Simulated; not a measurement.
# Infrared lines of Ca₂AsI

Ca₂AsI, trigonal, space group R3̄m (No. 166); a = 4.268 Å and c = 21.613 Å. The modes were computed with LDA by linear response (a plane-wave cutoff of 420 eV and 9 × 9 × 9 k-points), at the computed lattice constants. Each line is drawn with a width of 12 cm⁻¹, chosen for the plot; the lines are those of transverse modes, and the longitudinal ones of polar modes lie higher.

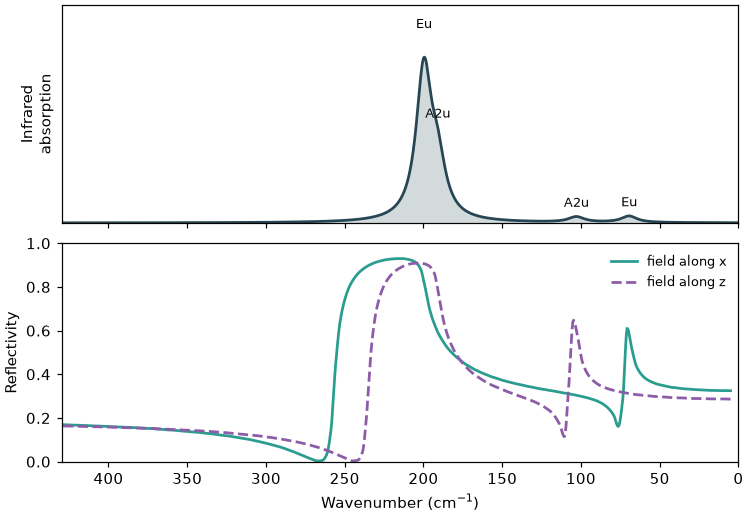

The primitive cell has four atoms, so there are 9 optical modes at the zone centre; they fall on six frequencies. In the infrared spectrum the Eu mode at 199.7 cm⁻¹ stands out. With the field along x more than 80 % of the light is reflected from about 200 to 245 cm⁻¹: the reststrahlen band. The reflectivity treats each mode as an oscillator whose damping is assumed to be 2 % of its frequency.

| frequency (cm⁻¹) | modes | symmetry | infrared (strongest = 100) |
| --- | --- | --- | --- |
| 69.4 | 2 | Eu | 4.3 |
| 102.9 | 1 | A2u | 3.7 |
| 165.8 | 2 | Eg | 0 |
| 190.9 | 1 | A2u | 32 |
| 199.7 | 2 | Eu | 100 |
| 237.3 | 1 | A1g | 0 |

Cost of the run (DFPT phonons, LDA, Ca2AsI, 4 atoms, k-mesh 9×9×9, cutoff 420 eV): 7.5 min of wall time on 2 threads of Intel Xeon Platinum 8375C at 2.90GHz (Ice Lake), shared host.
